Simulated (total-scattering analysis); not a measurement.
# Cooling CdTe: from the melt to an amorphous solid

The plot shows two simulated samples of CdTe that differ in temperature. The method: classical molecular dynamics, Stillinger-Weber II-VI potential (Zhou et al., Phys. Rev. B 88, 085309 (2013)). Each curve is an average over some 8 ps. The melt was made from a random start and cooled at 100 K/ps.

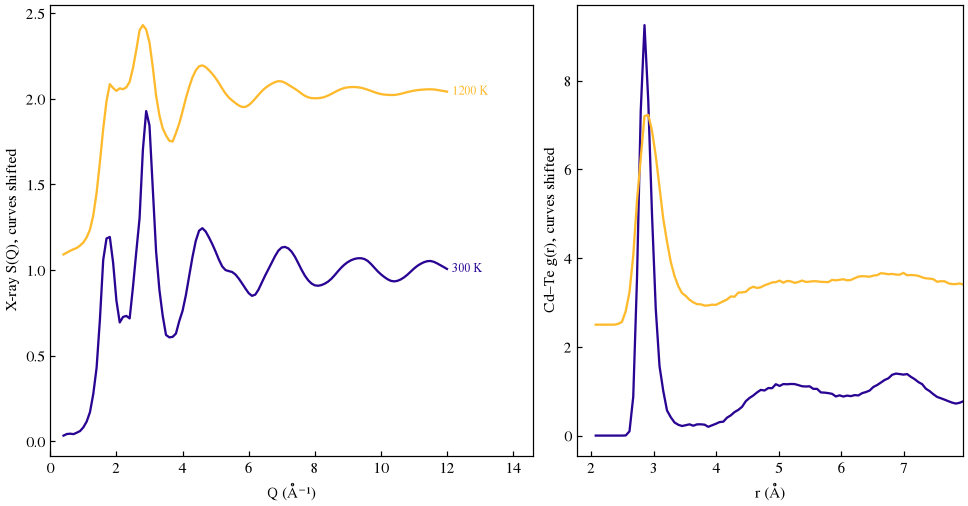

| temperature (K) | density (g/cm³) | highest peak of S(Q) (Å⁻¹) | S there | Cd–Te distance (Å) | Te around Cd up to 3.9 Å |
| --- | --- | --- | --- | --- | --- |
| 300 | 5.65 | 2.92 | 1.94 | 2.85 | 3.9 |
| 1200 | 5.53 | 2.80 | 1.39 | 2.88 | 4.0 |

On cooling from 1200 to 300 K the highest peak of S(Q) grows from 1.39 to 1.94: the colder the sample, the sharper its local order. The hottest sample is 2.2 % less dense than the coldest. At 300 K the atoms hardly diffuse any more, yet the curve still looks like a liquid's: broad waves and no sharp lines. That is what marks an amorphous solid. So fast a quench leaves no time for crystals; at ordinary rates they may well form.

Measured cost: 2.7 min on 1 thread of Arm Neoverse V1, shared host (LAMMPS, dynamics of 71193 steps in all, CdTe, 1000 atoms).
